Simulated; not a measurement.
# SiO2 (P3_121): the host for defect calculations, part 2 of 3

Aim: the runs on the perfect crystal SiO2 (P3_121) that a defect calculation needs first.

Plane-wave PAW DFT, r2SCAN; relaxation of the host's cell and atoms; PAW set soft_1 (the session's first sound run).

So far. Step 3 (Dielectric tensors of the host): The principal values of the electronic dielectric tensor are 2.49, 2.49 and 2.52. The principal values of the static dielectric tensor are 4.64, 4.64 and 4.86.

### Step 5. Self-consistent run

This step: plane-wave PAW DFT, r2SCAN; single point of the defect-free supercell, a test of its k-points; PAW set soft_1.

System of this step: SiO2 (P3_121). The cell holds 72 atoms: 24 Si and 48 O. Its edges and angles: a = 9.842 Å, b = 9.842 Å, c = 10.833 Å, α = 90.0°, β = 90.0°, γ = 120.0°.

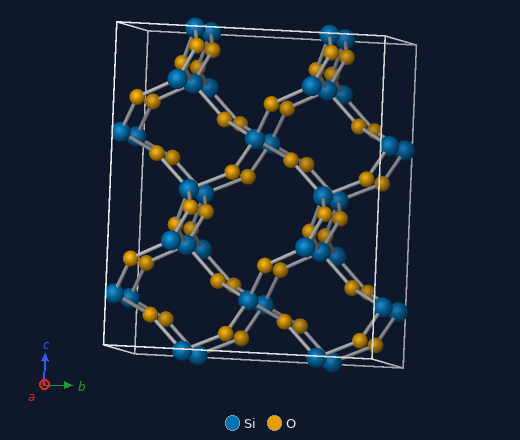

The cell of this step (silicon blue, oxygen orange). Some periodic images of atoms are drawn too.

pristine.sampling/input.yaml

```yaml
crystal:
  lattice:
    - [9.8422041343, 0.0, 0.0]
    - [-4.9211020672, 8.5235988096, 0.0]
    - [0.0, 0.0, 10.8330695259]
  atoms:
    - { symbol: Si, position: [0.2655143582, 0.2655143582, 0.0] }
    - { symbol: Si, position: [0.0, 0.2344856418, 0.3333333334] }
    - { symbol: Si, position: [0.2344856418, 0.0, 0.1666666666] }
    - { symbol: O, position: [0.1345190254, 0.2066064985, 0.3922921182] }
    - { symbol: O, position: [0.2933935015, 0.4279125269, 0.0589587848] }
    - { symbol: O, position: [0.0720874731, 0.3654809746, 0.2256254514] }
    - { symbol: O, position: [0.2066064985, 0.1345190254, 0.1077078818] }
    - { symbol: O, position: [0.3654809746, 0.0720874731, 0.2743745486] }
    - { symbol: O, position: [0.4279125269, 0.2933935015, 0.4410412152] }
    - { symbol: Si, position: [0.2655143582, 0.2655143582, 0.5] }
    - { symbol: Si, position: [0.0, 0.2344856418, 0.8333333333] }
    - { symbol: Si, position: [0.2344856418, 0.0, 0.6666666666] }
    - { symbol: O, position: [0.1345190254, 0.2066064985, 0.8922921182] }
    - { symbol: O, position: [0.2933935015, 0.4279125269, 0.5589587848] }
    - { symbol: O, position: [0.0720874731, 0.3654809746, 0.7256254514] }
    - { symbol: O, position: [0.2066064985, 0.1345190254, 0.6077078818] }
    - { symbol: O, position: [0.3654809746, 0.0720874731, 0.7743745486] }
    - { symbol: O, position: [0.4279125269, 0.2933935015, 0.9410412152] }
    - { symbol: Si, position: [0.2655143582, 0.7655143582, 0.0] }
    - { symbol: Si, position: [0.0, 0.7344856418, 0.3333333334] }
    - { symbol: Si, position: [0.2344856418, 0.5, 0.1666666666] }
    - { symbol: O, position: [0.1345190254, 0.7066064985, 0.3922921182] }
    - { symbol: O, position: [0.2933935015, 0.9279125269, 0.0589587848] }
    - { symbol: O, position: [0.0720874731, 0.8654809746, 0.2256254514] }
    - { symbol: O, position: [0.2066064985, 0.6345190254, 0.1077078818] }
    - { symbol: O, position: [0.3654809746, 0.5720874731, 0.2743745486] }
    - { symbol: O, position: [0.4279125269, 0.7933935015, 0.4410412152] }
    - { symbol: Si, position: [0.2655143582, 0.7655143582, 0.5] }
    - { symbol: Si, position: [0.0, 0.7344856418, 0.8333333333] }
    - { symbol: Si, position: [0.2344856418, 0.5, 0.6666666666] }
    - { symbol: O, position: [0.1345190254, 0.7066064985, 0.8922921182] }
    - { symbol: O, position: [0.2933935015, 0.9279125269, 0.5589587848] }
    - { symbol: O, position: [0.0720874731, 0.8654809746, 0.7256254514] }
    - { symbol: O, position: [0.2066064985, 0.6345190254, 0.6077078818] }
    - { symbol: O, position: [0.3654809746, 0.5720874731, 0.7743745486] }
    - { symbol: O, position: [0.4279125269, 0.7933935015, 0.9410412152] }
    - { symbol: Si, position: [0.7655143582, 0.2655143582, 0.0] }
    - { symbol: Si, position: [0.5, 0.2344856418, 0.3333333334] }
    - { symbol: Si, position: [0.7344856418, 0.0, 0.1666666666] }
    - { symbol: O, position: [0.6345190254, 0.2066064985, 0.3922921182] }
    - { symbol: O, position: [0.7933935015, 0.4279125269, 0.0589587848] }
    - { symbol: O, position: [0.5720874731, 0.3654809746, 0.2256254514] }
    - { symbol: O, position: [0.7066064985, 0.1345190254, 0.1077078818] }
    - { symbol: O, position: [0.8654809746, 0.0720874731, 0.2743745486] }
    - { symbol: O, position: [0.9279125269, 0.2933935015, 0.4410412152] }
    - { symbol: Si, position: [0.7655143582, 0.2655143582, 0.5] }
    - { symbol: Si, position: [0.5, 0.2344856418, 0.8333333333] }
    - { symbol: Si, position: [0.7344856418, 0.0, 0.6666666666] }
    - { symbol: O, position: [0.6345190254, 0.2066064985, 0.8922921182] }
    - { symbol: O, position: [0.7933935015, 0.4279125269, 0.5589587848] }
    - { symbol: O, position: [0.5720874731, 0.3654809746, 0.7256254514] }
    - { symbol: O, position: [0.7066064985, 0.1345190254, 0.6077078818] }
    - { symbol: O, position: [0.8654809746, 0.0720874731, 0.7743745486] }
    - { symbol: O, position: [0.9279125269, 0.2933935015, 0.9410412152] }
    - { symbol: Si, position: [0.7655143582, 0.7655143582, 0.0] }
    - { symbol: Si, position: [0.5, 0.7344856418, 0.3333333334] }
    - { symbol: Si, position: [0.7344856418, 0.5, 0.1666666666] }
    - { symbol: O, position: [0.6345190254, 0.7066064985, 0.3922921182] }
    - { symbol: O, position: [0.7933935015, 0.9279125269, 0.0589587848] }
    - { symbol: O, position: [0.5720874731, 0.8654809746, 0.2256254514] }
    - { symbol: O, position: [0.7066064985, 0.6345190254, 0.1077078818] }
    - { symbol: O, position: [0.8654809746, 0.5720874731, 0.2743745486] }
    - { symbol: O, position: [0.9279125269, 0.7933935015, 0.4410412152] }
    - { symbol: Si, position: [0.7655143582, 0.7655143582, 0.5] }
    - { symbol: Si, position: [0.5, 0.7344856418, 0.8333333333] }
    - { symbol: Si, position: [0.7344856418, 0.5, 0.6666666666] }
    - { symbol: O, position: [0.6345190254, 0.7066064985, 0.8922921182] }
    - { symbol: O, position: [0.7933935015, 0.9279125269, 0.5589587848] }
    - { symbol: O, position: [0.5720874731, 0.8654809746, 0.7256254514] }
    - { symbol: O, position: [0.7066064985, 0.6345190254, 0.6077078818] }
    - { symbol: O, position: [0.8654809746, 0.5720874731, 0.7743745486] }
    - { symbol: O, position: [0.9279125269, 0.7933935015, 0.9410412152] }
basis:
  ecutwfc: 500
  xc_grid: 2
hamiltonian:
  xc: r2scan
  pseudopotentials: { kind: paw, paw: { folder: soft_1 } }
kpoints:
  mp_grid: { grid: [1, 1, 1], shift: [0.25, 0.25, 0.25] }
scf:
  occupations: { method: fermi_dirac, width: 0.01 }
  max_iter: 80
```

Command:

```bash
dft run input.yaml --threads 8 --pin off --max-ram 22609MiB --backend cpu --events-out ev --progress --plain --runs-dir out
```

Numbers of over 12 decimals in the logs are rounded to 6 here.

What it wrote:

```text
[...]
Crystal: 72 atoms, lattice volume = 908.797 Å³
Basis set: ecut = 500 eV, 23025 PW (Γ), exchange–correlation on 144×144×160 points (8 copies of the dense FFT grid, shifted against one another)
Bands: 264, of which v1, the nominal top of the filled ones, is band 192 counted from 1 (191 counted from 0)
Symmetry: 8 space group operations
k-points: 1
[...]
SCF iter   1: F=—  HF=-42751.397042 eV  |F-HF|=—  |Δ(HF+E_count)|=         —  Δρ=1.31e-1  dr2=1.41e2  dr2_τ=1.64e1  ethr=3.10e-3  ⟨swp⟩=6.0  Hψ=1179  notcnv=0  defer=30
[...]
SCF iter   9: F=-42722.415429 eV  HF=-42722.415429 eV  |F-HF|=1.07e-8  |Δ(HF+E_count)|=   7.17e-8  Δρ=2.72e-6  dr2=4.63e-8  dr2_τ=2.35e-9  ethr=2.37e-10  ⟨swp⟩=3.0  Hψ=559  notcnv=0
SCF 1 converged in 9 iterations: F = -42722.415429 eV  dr2 = 4.63e-8
[...]
SCF converged after 9 iterations
Free energy (F): -42722.415429 eV
[...]
Internal energy: -42722.415429 eV  (E = F + TS)
E sigma→0 (E₀):  -42722.415429 eV
Fermi energy:    5.703655 eV
[...]
```

The job ended after 10 s (8 threads of Arm Neoverse V2, shared host; peak memory 2 GiB).

Numbers from this step:

| Quantity | Value |
| --- | --- |
| energy over dense mesh | -1.79e-4 eV/atom |

### Step 6. Defect free supercell relaxed from its symmetric sites

This cell, the one that will hold the defects, is built from the relaxed host. Its coarser k-points can move the atoms a little, so it is relaxed from the symmetric sites, as the reference for the test of stability.

This step: plane-wave PAW DFT, r2SCAN; relaxation of the defect-free supercell from its symmetric sites; PAW set soft_1.

pristine.symmetric/input.yaml, as its differences from pristine.sampling/input.yaml of step 5:

```diff
@@ -89 +89,12 @@
   max_iter: 80
+output:
+  forces: true
+relax:
+  f_tol: 0.01
+  max_steps: 60
+  escape_saddle: false
+checkpoint:
+  write: "../pristine.symmetric.run"
+  compress: false
+  write_wavefunctions: false
+  write_every: 100000
```

What it wrote:

```text
[...]
Crystal: 72 atoms, lattice volume = 908.797 Å³
Basis set: ecut = 500 eV, 23025 PW (Γ), exchange–correlation on 144×144×160 points (8 copies of the dense FFT grid, shifted against one another)
Bands: 264, of which v1, the nominal top of the filled ones, is band 192 counted from 1 (191 counted from 0)
Symmetry: 8 space group operations
k-points: 1
[...]
SCF iter   1: F=—  HF=-42751.397042 eV  |F-HF|=—  |Δ(HF+E_count)|=         —  Δρ=1.31e-1  dr2=1.41e2  dr2_τ=1.64e1  ethr=3.10e-3  ⟨swp⟩=6.0  Hψ=1179  notcnv=0  defer=30
[...]
SCF iter   8: F=-42722.415428 eV  HF=-42722.415429 eV  |F-HF|=4.70e-7  |Δ(HF+E_count)|=   4.41e-6  Δρ=1.39e-5  dr2=1.29e-6  dr2_τ=5.75e-8  ethr=6.51e-10  ⟨swp⟩=3.0  Hψ=978  notcnv=0
SCF 1 converged in 8 iterations: F = -42722.415428 eV  dr2 = 1.29e-6
[...]
relax step   1: F+E_penalty+E_count = -42722.41542815 eV  Δ(F+E_penalty+E_count) = +0.000e0 eV  max|allowed force component| = 5.775e-3 eV/Å  Δτ_max = 0.0000 Å  (8 SCF iters, dr2 threshold 2.50e-6 eV, accepted)
[...]
SCF iter   3: F=-42722.415429 eV  HF=-42722.415429 eV  |F-HF|=6.21e-8  |Δ(HF+E_count)|=   9.60e-8  Δρ=2.05e-6  dr2=5.56e-8  dr2_τ=1.55e-9  ethr=2.60e-11  ⟨swp⟩=4.0  Hψ=626  notcnv=0
SCF 2 converged in 3 iterations: F = -42722.415429 eV  dr2 = 5.56e-8
relax step   2: F+E_penalty+E_count = -42722.41542870 eV  Δ(F+E_penalty+E_count) = -5.538e-7 eV  max|allowed force component| = 5.827e-3 eV/Å  Δτ_max = 0.0000 Å  (3 SCF iters, accepted)
[...]
SCF iter   2: F=-42722.415429 eV  HF=-42722.415429 eV  |F-HF|=2.80e-8  |Δ(HF+E_count)|=   3.74e-8  Δρ=1.33e-6  dr2=2.48e-8  dr2_τ=5.35e-10  ethr=1.44e-11  ⟨swp⟩=3.0  Hψ=581  notcnv=0
SCF 3 converged in 2 iterations: F = -42722.415429 eV  dr2 = 2.48e-8
SCF converged after 2 iterations
Free energy (F): -42722.415429 eV
[...]
Internal energy: -42722.415429 eV  (E = F + TS)
E sigma→0 (E₀):  -42722.415429 eV
Fermi energy:    5.703646 eV
[...]
--- Forces (eV/Å), atoms counted from 1 ---
  atom   1  Si     0.00134677     0.00193437     0.00000967
  atom   2  Si     0.00185193     0.00170788     0.00181456
  atom   3  Si     0.00013228     0.00238948    -0.00192853
  atom   4  O     -0.00259788    -0.00105305    -0.00574917
  atom   5  O      0.00261662     0.00132058    -0.00170434
  atom   6  O     -0.00000425    -0.00428441    -0.00202659
  atom   7  O      0.00076954    -0.00289261     0.00582734
  atom   8  O     -0.00392564    -0.00172142     0.00181812
  atom   9  O     -0.00026897     0.00246328     0.00193798
  atom  10  Si     0.00134677     0.00193437     0.00000967
  atom  11  Si     0.00185193     0.00170788     0.00181456
  atom  12  Si     0.00013228     0.00238948    -0.00192853
  atom  13  O     -0.00259788    -0.00105305    -0.00574917
  atom  14  O      0.00261662     0.00132058    -0.00170434
  atom  15  O     -0.00000425    -0.00428441    -0.00202659
  atom  16  O      0.00076954    -0.00289261     0.00582734
  atom  17  O     -0.00392564    -0.00172142     0.00181812
  atom  18  O     -0.00026897     0.00246328     0.00193798
  atom  19  Si     0.00134677     0.00193437     0.00000967
  atom  20  Si     0.00185193     0.00170788     0.00181456
  atom  21  Si     0.00013228     0.00238948    -0.00192853
  atom  22  O     -0.00259788    -0.00105305    -0.00574917
  atom  23  O      0.00261662     0.00132058    -0.00170434
  atom  24  O     -0.00000425    -0.00428441    -0.00202659
  atom  25  O      0.00076954    -0.00289261     0.00582734
  atom  26  O     -0.00392564    -0.00172142     0.00181812
  atom  27  O     -0.00026897     0.00246328     0.00193798
  atom  28  Si     0.00134677     0.00193437     0.00000967
  atom  29  Si     0.00185193     0.00170788     0.00181456
  atom  30  Si     0.00013228     0.00238948    -0.00192853
  atom  31  O     -0.00259788    -0.00105305    -0.00574917
  atom  32  O      0.00261662     0.00132058    -0.00170434
  atom  33  O     -0.00000425    -0.00428441    -0.00202659
  atom  34  O      0.00076954    -0.00289261     0.00582734
  atom  35  O     -0.00392564    -0.00172142     0.00181812
  atom  36  O     -0.00026897     0.00246328     0.00193798
  atom  37  Si     0.00134677     0.00193437     0.00000967
  atom  38  Si     0.00185193     0.00170788     0.00181456
  atom  39  Si     0.00013228     0.00238948    -0.00192853
  atom  40  O     -0.00259788    -0.00105305    -0.00574917
[...]
atom  61  O      0.00076954    -0.00289261     0.00582734
  atom  62  O     -0.00392564    -0.00172142     0.00181812
  atom  63  O     -0.00026897     0.00246328     0.00193798
  atom  64  Si     0.00134677     0.00193437     0.00000967
  atom  65  Si     0.00185193     0.00170788     0.00181456
  atom  66  Si     0.00013228     0.00238948    -0.00192853
  atom  67  O     -0.00259788    -0.00105305    -0.00574917
  atom  68  O      0.00261662     0.00132058    -0.00170434
  atom  69  O     -0.00000425    -0.00428441    -0.00202659
  atom  70  O      0.00076954    -0.00289261     0.00582734
  atom  71  O     -0.00392564    -0.00172142     0.00181812
  atom  72  O     -0.00026897     0.00246328     0.00193798
  max |Σ_I F_I| component: 1.09e-3 eV/Å
--- Relaxed structure (2 steps of the walk, 2 accepted, 0 SCFs on fresh bases) ---
  F+E_penalty+E_count = -42722.41542870 eV   max|allowed force component| = 5.827e-3 eV/Å
  atoms:
    - { symbol: Si, position: [0.2655143582, 0.265514, 4.1376367353436905e-17] }
    - { symbol: Si, position: [1.3877787807814457e-17, 0.2344856418, 0.333333] }
    - { symbol: Si, position: [0.234486, 0, 0.166667] }
    - { symbol: O, position: [0.1345190254, 0.206606, 0.392292] }
    - { symbol: O, position: [0.293394, 0.427913, 0.058959] }
    - { symbol: O, position: [0.072087, 0.3654809746, 0.225625] }
    - { symbol: O, position: [0.2066064985, 0.1345190254, 0.107708] }
    - { symbol: O, position: [0.3654809746, 0.0720874731, 0.274375] }
    - { symbol: O, position: [0.427913, 0.2933935015, 0.441041] }
    - { symbol: Si, position: [0.2655143582, 0.265514, 0.5] }
    - { symbol: Si, position: [1.3877787807814457e-17, 0.2344856418, 0.833333] }
    - { symbol: Si, position: [0.234486, 0, 0.666667] }
    - { symbol: O, position: [0.1345190254, 0.206606, 0.892292] }
    - { symbol: O, position: [0.293394, 0.427913, 0.558959] }
    - { symbol: O, position: [0.072087, 0.3654809746, 0.725625] }
    - { symbol: O, position: [0.2066064985, 0.1345190254, 0.607708] }
    - { symbol: O, position: [0.3654809746, 0.0720874731, 0.774375] }
    - { symbol: O, position: [0.427913, 0.2933935015, 0.941041] }
    - { symbol: Si, position: [0.265514, 0.765514, 4.1376367353436905e-17] }
    - { symbol: Si, position: [-5.551115123125783e-17, 0.7344856418, 0.333333] }
    - { symbol: Si, position: [0.234486, 0.5, 0.166667] }
    - { symbol: O, position: [0.1345190254, 0.7066064985, 0.392292] }
    - { symbol: O, position: [0.293394, 0.927913, 0.058959] }
    - { symbol: O, position: [0.072087, 0.865481, 0.225625] }
    - { symbol: O, position: [0.206606, 0.634519, 0.107708] }
    - { symbol: O, position: [0.365481, 0.5720874731, 0.274375] }
    - { symbol: O, position: [0.427913, 0.7933935015, 0.441041] }
    - { symbol: Si, position: [0.265514, 0.765514, 0.5] }
    - { symbol: Si, position: [-5.551115123125783e-17, 0.7344856418, 0.833333] }
    - { symbol: Si, position: [0.234486, 0.5, 0.666667] }
    - { symbol: O, position: [0.1345190254, 0.7066064985, 0.892292] }
    - { symbol: O, position: [0.293394, 0.927913, 0.558959] }
    - { symbol: O, position: [0.072087, 0.865481, 0.725625] }
    - { symbol: O, position: [0.206606, 0.634519, 0.607708] }
    - { symbol: O, position: [0.365481, 0.5720874731, 0.774375] }
    - { symbol: O, position: [0.427913, 0.7933935015, 0.941041] }
    - { symbol: Si, position: [0.7655143582, 0.265514, 4.1376367353436905e-17] }
    - { symbol: Si, position: [0.5, 0.234486, 0.333333] }
    - { symbol: Si, position: [0.734486, 0.0, 0.166667] }
    - { symbol: O, position: [0.6345190254, 0.2066064985, 0.392292] }
    - { symbol: O, position: [0.793394, 0.427913, 0.058959] }
    - { symbol: O, position: [0.5720874731, 0.3654809746, 0.225625] }
    - { symbol: O, position: [0.706606, 0.1345190254, 0.107708] }
    - { symbol: O, position: [0.8654809746, 0.0720874731, 0.274375] }
    - { symbol: O, position: [0.9279125269, 0.293394, 0.441041] }
    - { symbol: Si, position: [0.7655143582, 0.265514, 0.5] }
    - { symbol: Si, position: [0.5, 0.234486, 0.833333] }
    - { symbol: Si, position: [0.734486, 0.0, 0.666667] }
    - { symbol: O, position: [0.6345190254, 0.2066064985, 0.892292] }
    - { symbol: O, position: [0.793394, 0.427913, 0.558959] }
    - { symbol: O, position: [0.5720874731, 0.3654809746, 0.725625] }
    - { symbol: O, position: [0.706606, 0.1345190254, 0.607708] }
    - { symbol: O, position: [0.8654809746, 0.0720874731, 0.774375] }
    - { symbol: O, position: [0.9279125269, 0.293394, 0.941041] }
    - { symbol: Si, position: [0.765514, 0.765514, 4.1376367353436905e-17] }
    - { symbol: Si, position: [0.5, 0.7344856418, 0.333333] }
    - { symbol: Si, position: [0.734486, 0.500000, 0.166667] }
    - { symbol: O, position: [0.634519, 0.7066064985, 0.392292] }
    - { symbol: O, position: [0.793394, 0.9279125269, 0.058959] }
    - { symbol: O, position: [0.5720874731, 0.8654809746, 0.225625] }
    - { symbol: O, position: [0.7066064985, 0.6345190254, 0.107708] }
    - { symbol: O, position: [0.865481, 0.5720874731, 0.274375] }
    - { symbol: O, position: [0.927913, 0.7933935015, 0.441041] }
    - { symbol: Si, position: [0.765514, 0.765514, 0.5] }
    - { symbol: Si, position: [0.5, 0.7344856418, 0.833333] }
    - { symbol: Si, position: [0.734486, 0.500000, 0.666667] }
    - { symbol: O, position: [0.634519, 0.7066064985, 0.892292] }
    - { symbol: O, position: [0.793394, 0.9279125269, 0.558959] }
    - { symbol: O, position: [0.5720874731, 0.8654809746, 0.725625] }
    - { symbol: O, position: [0.7066064985, 0.6345190254, 0.607708] }
    - { symbol: O, position: [0.865481, 0.5720874731, 0.774375] }
    - { symbol: O, position: [0.927913, 0.7933935015, 0.941041] }
```

Wall time 20 s (8 threads); peak memory 2 GiB; 2.2 min of CPU time.

Hardly anything moved in the relaxation; the energy changed by under 0.2 meV an atom.

(Part 2 of 3 ends here.)

[Logs are printed without paths, hosts, clocks, repeated set-up lines and the standing remarks that a program may print on its own settings, such as how far it seeks lower states.]

[Hosts, paths, dates, database ids (printed as entryN), source tags and the programs' standing remarks are cut or masked in the printed files.]

[Runs of the host that timed out are not shown.]

[For some hosts the program warned that the k-mesh of the response run may be too coarse for force constants and the static dielectric constant; such warnings are not always shown.]
